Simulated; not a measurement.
## Zr$_{2}$O: single-point calculation

Zr$_{2}$O (18 atoms in the cell), computed with DFT r2SCAN, scalar-relativistic, plane waves, PAW, no spin polarisation.

The structure derives from a Materials Project entry.

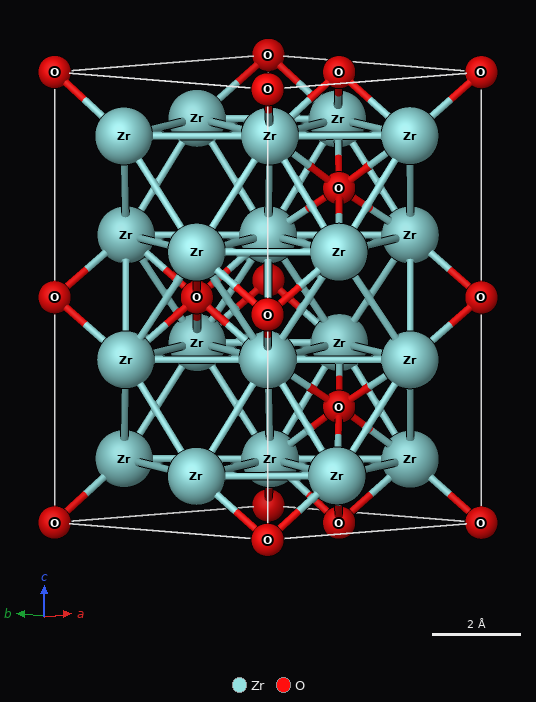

The structure as given in the input (ball-and-stick view of the cell of the calculation, seen at an oblique angle). An atom can appear more than once, as a periodic image. Near neighbours in the periodic cell (some may lie outside the picture): Zr has 3 O at 2.24 to 2.30 Å and 12 Zr at 3.15 to 3.35 Å; O has 6 Zr at 2.24 to 2.30 Å.

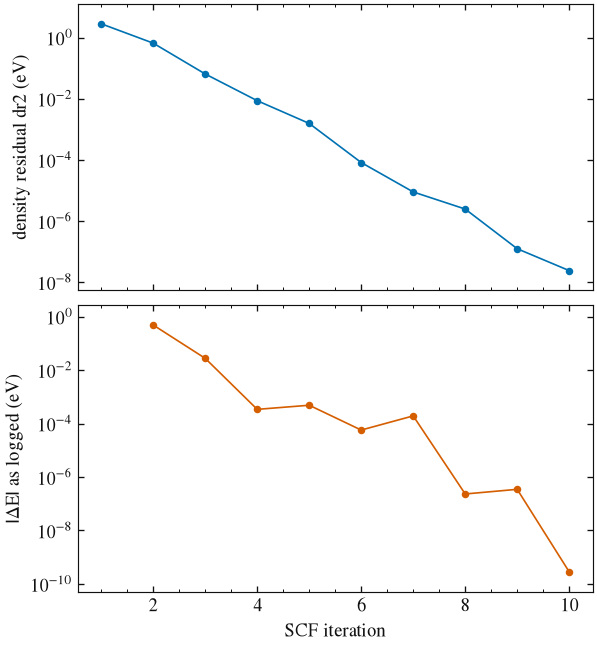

Convergence of the self-consistent field: density residual dr2 and size of the energy change against the SCF iteration. The residual falls at every step.

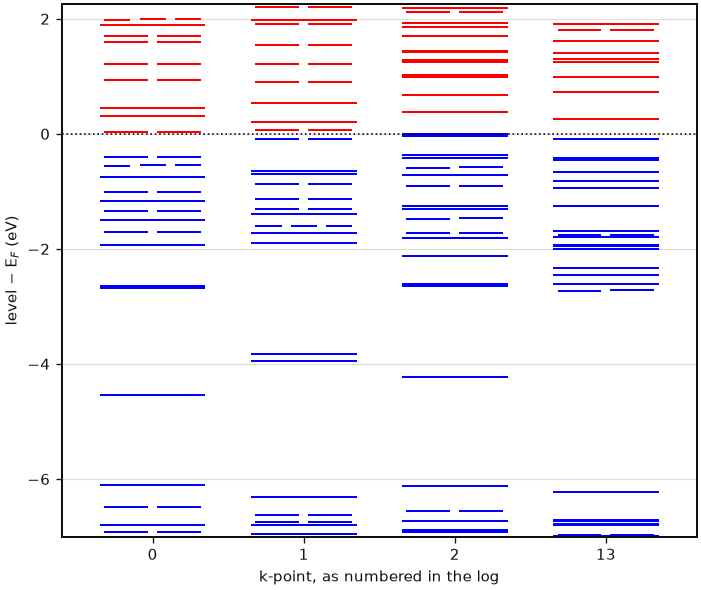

Kohn–Sham levels near the Fermi level (dotted) at the few k-points that the log prints; levels within 0.02 eV of each other stand side by side. The system is metallic on the full mesh.

These pictures come from the run below.

**Input file**
```yaml
crystal:
  lattice:
    - [5.6503130771, 0.0, 0.0]
    - [-2.8251565385, 4.8933146641, 0.0]
    - [0.0, 0.0, 10.4325080001]
  atoms:
    - { symbol: Zr, position: [0.33421772, 0.32470917, 0.87112943] }
    - { symbol: Zr, position: [0.33361675, 0.3337104, 0.37414318] }
    - { symbol: Zr, position: [0.33361675, 0.99990634, 0.62585682] }
    - { symbol: Zr, position: [0.33421772, 0.00950854, 0.12887057] }
    - { symbol: Zr, position: [0.6662896, 0.99990634, 0.37414318] }
    - { symbol: Zr, position: [0.67529083, 0.00950854, 0.87112943] }
    - { symbol: Zr, position: [0.6662896, 0.66638325, 0.62585682] }
    - { symbol: Zr, position: [0.67529083, 0.66578228, 0.12887057] }
    - { symbol: Zr, position: [9.366e-05, 0.3337104, 0.62585682] }
    - { symbol: Zr, position: [0.99049146, 0.32470917, 0.12887057] }
    - { symbol: Zr, position: [0.99049146, 0.66578228, 0.87112943] }
    - { symbol: Zr, position: [9.366e-05, 0.66638325, 0.37414318] }
    - { symbol: O, position: [0.66666667, 0.33333333, 0.7425224] }
    - { symbol: O, position: [0.66666667, 0.33333333, 0.2574776] }
    - { symbol: O, position: [0.66666667, 0.33333333, 0.0] }
    - { symbol: O, position: [0.33333333, 0.66666667, 0.5] }
    - { symbol: O, position: [0.0, 0.0, 0.5] }
    - { symbol: O, position: [0.0, 0.0, 0.0] }
basis:
  ecutwfc: 500
kpoints:
  mp_grid: { grid: [6, 6, 2] }
hamiltonian:
  xc: r2scan
scf:
  occupations: { method: gaussian, width: 0.1 }
output:
  forces: true
  stress: true
  eigenvalues: true
```

Run as:
```bash
dft run input.yaml --threads 4 --pin off --max-ram 10240MiB --backend cpu --events-out ev --progress --plain --runs-dir out
```

**The program's output**
```
Engine: dft, x86_64-unknown-linux-gnu
Pseudopotentials: kind: paw
Pseudopotential: Zr, paw, valence charge 12, recommended cutoff 500 eV (meta_gga), Zr.paw
Pseudopotential: O, paw, valence charge 6, recommended cutoff 500 eV (meta_gga), O.paw
Functional definition: r2SCAN
  parameter k0 = 0.174
  parameter k1 = 0.065
  parameter a1 = 4.9479
  exchange = r2scan_x(k0 = k0, k1 = k1, a1 = a1)
  correlation = r2scan_c
Crystal: 18 atoms, lattice volume = 288.446 Å³
Basis set: ecut = 500 eV, 7329 PW (Γ), exchange–correlation on 180×180×320 points (64 copies of the dense FFT grid, shifted against one another)
Bands: 108, of which v1, the nominal top of the filled ones, is band 90 counted from 1 (89 counted from 0)
Symmetry: 6 space group operations
Space group: P312 (ITA 149), of the structure as read, at distance tolerance 6.6e-5 Å
k-points: 14 of 72 (time reversal used)
Non-local potential: Zr, projectors of the file, l = 0: 3, l = 1: 2, l = 2: 2, l = 3: 2
Non-local potential: O, projectors of the file, l = 0: 2, l = 1: 2, l = 2: 1
PAW form: soft (Blöchl's): semilocal exchange-correlation on the pseudo side does not see the compensation charge
PAW frozen core: Zr, regenerated for the run's functional (the file was generated under x = pbe(κ = 0.804, μ = 0.2195149727645171), c = pbe(β = 0.06672455060314922))
PAW frozen core: O, regenerated for the run's functional (the file was generated under x = pbe(κ = 0.804, μ = 0.2195149727645171), c = pbe(β = 0.06672455060314922))
PAW one-centre angular grid: Zr, 590 points (default); XC on 160 Gauss nodes
PAW one-centre angular grid: O, 302 points (default); XC on 160 Gauss nodes
Initial density: superposition of atomic densities (neutral atoms: chi_scale 0, normalization atom), corrected by the library's trained network
Initial wavefunctions: pseudopotential atomic-orbital guess
Functional: x = r2scan, c = r2scan; τ floored in thin density (d = 2e-4 eV/Å³)
SCF iter   1: F=—  HF=-53771.097761 eV  |F-HF|=—  |Δ(HF+E_count)|=         —  Δρ=1.85e-2  dr2=2.81e0  dr2_τ=6.47e-1  ethr=1.77e-3  ⟨swp⟩=6.4  Hψ=6148  notcnv=0
preconditioner: auto → Kerker (q_TF=auto, 2.522 Å⁻¹)  [metal: Δε(μ)=0.009 eV  Ē_g=6.218 eV  σ=0.100 eV  W_gap=0.05  n_scr=68 (ndim 8)  ℏωp=18.6 eV  f_vac=0.000  D(μ)=9.72/eV (n_scr^D=68)]
SCF iter   2: F=—  HF=-53771.580691 eV  |F-HF|=—  |Δ(HF+E_count)|=   4.83e-1  Δρ=8.48e-3  dr2=6.54e-1  dr2_τ=2.20e-2  ethr=1.56e-3  ⟨swp⟩=2.2  Hψ=2074  notcnv=0  defer=129
SCF iter   3: F=—  HF=-53771.553320 eV  |F-HF|=—  |Δ(HF+E_count)|=   2.74e-2  Δρ=3.13e-3  dr2=6.42e-2  dr2_τ=2.46e-3  ethr=3.63e-4  ⟨swp⟩=2.1  Hψ=1673  notcnv=0  defer=129
SCF iter   4: F=—  HF=-53771.552981 eV  |F-HF|=—  |Δ(HF+E_count)|=   3.39e-4  Δρ=1.27e-3  dr2=8.60e-3  dr2_τ=6.77e-4  ethr=3.57e-5  ⟨swp⟩=2.0  Hψ=1856  notcnv=0  defer=129
SCF iter   5: F=—  HF=-53771.552497 eV  |F-HF|=—  |Δ(HF+E_count)|=   4.83e-4  Δρ=6.01e-4  dr2=1.55e-3  dr2_τ=1.66e-4  ethr=4.78e-6  ⟨swp⟩=2.0  Hψ=1963  notcnv=0  defer=129
SCF iter   6: F=—  HF=-53771.552440 eV  |F-HF|=—  |Δ(HF+E_count)|=   5.70e-5  Δρ=1.62e-4  dr2=8.17e-5  dr2_τ=4.73e-6  ethr=8.60e-7  ⟨swp⟩=2.0  Hψ=2020  notcnv=0  defer=129
SCF iter   7: F=—  HF=-53771.552633 eV  |F-HF|=—  |Δ(HF+E_count)|=   1.93e-4  Δρ=5.87e-5  dr2=8.92e-6  dr2_τ=6.95e-7  ethr=4.54e-8  ⟨swp⟩=2.0  Hψ=2083  notcnv=0  defer=129
SCF iter   8: F=—  HF=-53771.552633 eV  |F-HF|=—  |Δ(HF+E_count)|=   2.32e-7  Δρ=2.88e-5  dr2=2.46e-6  dr2_τ=2.59e-7  ethr=4.96e-9  ⟨swp⟩=2.0  Hψ=2054  notcnv=0  defer=129
SCF iter   9: F=—  HF=-53771.552633 eV  |F-HF|=—  |Δ(HF+E_count)|=   3.46e-7  Δρ=6.92e-6  dr2=1.24e-7  dr2_τ=1.26e-8  ethr=1.37e-9  ⟨swp⟩=2.0  Hψ=1965  notcnv=0  defer=129
SCF iter  10: F=-53771.552633 eV  HF=-53771.552633 eV  |F-HF|=1.46e-8  |Δ(HF+E_count)|=  2.84e-10  Δρ=2.77e-6  dr2=2.39e-8  dr2_τ=3.08e-9  ethr=5.56e-11  ⟨swp⟩=12.1  Hψ=5935  notcnv=0
SCF 1 converged in 10 iterations: F = -53771.552633 eV  dr2 = 2.39e-8
  greatest PAW one-centre occupation: 0.989 electrons in one spin orbital (limit 2), on the Zr atom at site 8 (counted from 0), in its partial waves of l = 1
SCF converged after 10 iterations
Free energy (F): -53771.552633 eV
Harris-Foulkes:  -53771.552633 eV  (|F-HF|=1.46e-8)
Internal energy: -53771.503016 eV  (E = F + TS)
E sigma→0 (E₀):  -53771.527824 eV
Entropy (-TS):   -0.049617 eV (-2.756 meV/atom)
Fermi energy:    15.624090 eV
--- Per-component energies (eV) ---
  E_band       = -1024.931545
  E_kinetic    = 5065.864422
  E_local      = -9028.893315  (includes V_loc(G=0)·N_el)
  E_nonlocal   = 1231.164580
  E_hartree    = 2942.213443
  E_xc         = -2317.975450
  E_vxc        = -3176.560583  (∫ρ·V_xc dr)
  E_paw        = -36609.094497  (= ΣΔE_a)
  E_vpaw       = -1188.988741  (= ΣTr[D̂ρ^β])
  E_aug_tail   = 0.006186  (compensation charges beyond the density's cutoff)
  E_vtau       = 188.051248  (kinetic-family band-sum trace: ∫τ·v_τ [+ j·A + Jᵃ·Aᵃ] dr)
  E_ewald      = -15052.619841
  E_core_change = -2.168545  (= ΣΔE_core)
  E_smearing   = -0.049617  (= −TS)
  E_closure    = -0.000000  (closes the sum)
  Σ components = -53771.552633   (vs F -53771.552633, Δ=0.00e0)
--- Forces (eV/Å), atoms counted from 1 ---
  atom   1  Zr    -0.01838830    -0.02245101     0.01232037
  atom   2  Zr    -0.02235547    -0.00036838     0.01397918
  atom   3  Zr    -0.01149677    -0.01917622    -0.01397918
  atom   4  Zr    -0.02863729    -0.00469923    -0.01232037
  atom   5  Zr     0.01149677    -0.01917622     0.01397918
  atom   6  Zr     0.02863729    -0.00469923     0.01232037
  atom   7  Zr    -0.01085871     0.01954460    -0.01397918
  atom   8  Zr     0.01024899     0.02715024    -0.01232037
  atom   9  Zr     0.02235547    -0.00036838    -0.01397918
  atom  10  Zr     0.01838830    -0.02245101    -0.01232037
  atom  11  Zr    -0.01024899     0.02715024     0.01232037
  atom  12  Zr     0.01085871     0.01954460     0.01397918
  atom  13  O      0.00000000     0.00000000     0.01820147
  atom  14  O     -0.00000000     0.00000000    -0.01820147
  atom  15  O      0.00000000     0.00000000     0.00000000
  atom  16  O     -0.00000000     0.00000000     0.00000000
  atom  17  O     -0.00000000    -0.00000000     0.00000000
  atom  18  O      0.00000000     0.00000000     0.00000000
  max |Σ_I F_I| component: 1.27e-17 eV/Å
--- Stress (GPa, compression-positive) ---
        0.125151      -0.000000      -0.000000
       -0.000000       0.125151       0.000000
       -0.000000       0.000000      -0.327251
  P = ⅓ Tr σ = -0.0256 GPa (-0.256 kbar)
--- Band table (eV; the first three rows and the last of 14) ---
  k-point 0: bands = ["-35.4325", "-35.3684", "-35.2948", "-35.2948", "-35.2871", "-35.2871", "-35.2358", "-35.1607", "-35.1103", "-35.1103", "-35.1094", "-35.1094", "-13.7585", "-13.3774", "-13.3265", "-13.2143", "-13.1233", "-13.1233", "-13.0584", "-12.9906", "-12.9906", "-12.8589", "-12.8589", "-12.8543", "-12.7892", "-12.7892", "-12.7677", "-12.7461", "-12.6701", "-12.6701", "-12.6532", "-12.6370", "-12.5958", "-12.5958", "-12.5460", "-12.4803", "-12.4803", "-12.3899", "-12.3899", "-12.3408", "-12.3408", "-12.3098", "-12.3098", "-12.2043", "-12.1835", "-12.1835", "-12.1468", "-12.1468", "-6.6232", "-6.0527", "-6.0421", "-6.0174", "-5.8553", "-5.4795", "7.2367", "7.5326", "7.5326", "8.1011", "8.2017", "8.2017", "8.2448", "8.2684", "8.2684", "8.4841", "8.4841", "8.4987", "8.7125", "8.7125", "8.8308", "9.1370", "9.1370", "9.5129", "11.0899", "12.9423", "12.9756", "13.6937", "13.9247", "13.9247", "14.1268", "14.2853", "14.2853", "14.4662", "14.6065", "14.6065", "14.8672", "15.0751", "15.0903", "15.0903", "15.2257", "15.2257", "15.6514", "15.6514", "15.9355", "16.0712", "16.5547", "16.5547", "16.8404", "16.8404", "17.2174", "17.2174", "17.3269", "17.3269", "17.5153", "17.6003", "17.6150", "17.6150", "17.9315", "17.9315"]
  k-point 1: bands = ["-35.4299", "-35.3734", "-35.2948", "-35.2948", "-35.2871", "-35.2871", "-35.2310", "-35.1631", "-35.1103", "-35.1103", "-35.1094", "-35.1094", "-13.6191", "-13.6173", "-13.3541", "-13.0748", "-13.0629", "-13.0629", "-13.0186", "-13.0186", "-13.0101", "-12.9677", "-12.9417", "-12.9417", "-12.8127", "-12.8127", "-12.7813", "-12.7173", "-12.6381", "-12.6175", "-12.6175", "-12.5891", "-12.5233", "-12.5233", "-12.4945", "-12.4945", "-12.4885", "-12.3838", "-12.3838", "-12.3688", "-12.3688", "-12.3211", "-12.3211", "-12.2882", "-12.1867", "-12.1867", "-12.1475", "-12.1475", "-6.4736", "-6.3993", "-6.0370", "-5.8562", "-5.7645", "-5.5380", "7.2860", "7.7020", "7.7020", "7.8219", "7.8219", "7.8239", "8.3152", "8.3152", "8.4401", "8.6244", "8.6244", "8.6659", "8.8300", "8.8725", "8.8725", "9.0015", "9.0015", "9.3040", "11.6714", "11.7938", "13.7359", "13.9059", "14.0200", "14.0200", "14.0213", "14.2264", "14.3190", "14.3190", "14.4877", "14.4877", "14.7568", "14.7568", "14.9351", "14.9748", "15.5337", "15.5337", "15.6879", "15.6879", "15.8387", "16.1545", "16.5277", "16.5277", "16.8469", "16.8469", "17.1714", "17.1714", "17.5304", "17.5304", "17.6012", "17.8298", "17.8298", "17.9725", "17.9725", "18.1006"]
  k-point 2: bands = ["-35.4229", "-35.3614", "-35.3041", "-35.3004", "-35.2885", "-35.2876", "-35.2273", "-35.1553", "-35.1220", "-35.1190", "-35.1063", "-35.1061", "-13.7220", "-13.3943", "-13.3931", "-13.2618", "-13.1881", "-13.0651", "-13.0037", "-12.9829", "-12.9552", "-12.9216", "-12.8733", "-12.8708", "-12.7484", "-12.7356", "-12.7252", "-12.7176", "-12.6904", "-12.6801", "-12.6298", "-12.5994", "-12.5524", "-12.5452", "-12.4914", "-12.4830", "-12.4728", "-12.4300", "-12.4178", "-12.3776", "-12.3519", "-12.3278", "-12.3191", "-12.2223", "-12.2198", "-12.2046", "-12.1842", "-12.1542", "-6.5418", "-6.0572", "-6.0380", "-6.0199", "-5.8622", "-5.5376", "7.2940", "7.5949", "7.6185", "8.0053", "8.0231", "8.2009", "8.2358", "8.2959", "8.3076", "8.4721", "8.4742", "8.5438", "8.6966", "8.7412", "8.8877", "9.0676", "9.0763", "9.5088", "11.3986", "12.9797", "13.0175", "13.5046", "13.8124", "13.9061", "13.9078", "14.1522", "14.1663", "14.3236", "14.3677", "14.7126", "14.7274", "14.9174", "15.0346", "15.0522", "15.2046", "15.2646", "15.5876", "15.6231", "16.0008", "16.3032", "16.6201", "16.6421", "16.8784", "16.9082", "17.0405", "17.0653", "17.3321", "17.4897", "17.5471", "17.7468", "17.7491", "17.8119", "17.9958", "18.3246"]
  k-point 13: bands = ["-35.3555", "-35.3499", "-35.3310", "-35.3176", "-35.3127", "-35.3006", "-35.1606", "-35.1598", "-35.1595", "-35.1197", "-35.1184", "-35.1178", "-13.5243", "-13.4303", "-13.3944", "-13.3029", "-13.2627", "-13.1711", "-13.0535", "-13.0020", "-12.8994", "-12.8801", "-12.8796", "-12.8143", "-12.7950", "-12.7827", "-12.7505", "-12.6572", "-12.6556", "-12.6538", "-12.5975", "-12.5643", "-12.5191", "-12.5149", "-12.4887", "-12.4761", "-12.4479", "-12.4478", "-12.4319", "-12.4015", "-12.3586", "-12.3179", "-12.2886", "-12.2883", "-12.2648", "-12.2441", "-12.1873", "-12.1822", "-6.0946", "-6.0860", "-6.0554", "-6.0175", "-5.8945", "-5.8789", "7.4573", "7.6522", "7.7671", "7.7979", "7.9004", "7.9677", "8.2867", "8.3331", "8.3688", "8.5743", "8.6264", "8.6525", "8.6559", "8.8220", "8.8513", "8.8874", "8.9169", "9.3965", "12.8978", "12.9104", "13.0227", "13.1665", "13.2946", "13.6212", "13.6693", "13.7018", "13.8236", "13.8585", "13.8743", "13.9447", "14.3798", "14.6904", "14.7993", "14.9575", "15.1767", "15.2107", "15.5370", "15.8861", "16.3495", "16.6182", "16.8741", "16.9271", "17.0347", "17.2465", "17.4255", "17.4268", "17.5358", "18.0736", "18.1749", "18.3112", "18.4599", "18.5623", "18.6706", "18.6933"]
```

**Summary**

- outcome: converged
- space group (tolerance 0.01 Å): P312 (149)
- electrons treated: 180
- free energy: −53771.5526 eV
- Fermi energy: 15.624 eV
- gap on the k-point mesh: none (metallic)
- pressure: −0.03 GPa
- largest force (length of the vector): 0.032 eV/Å
- hardware: 4 threads of Oxide Virtual Turin-like (Zen 5), 32 GiB of memory available, shared host
- wall time: 15 s (CPU time 52 s)
- peak memory: 1.7 GiB
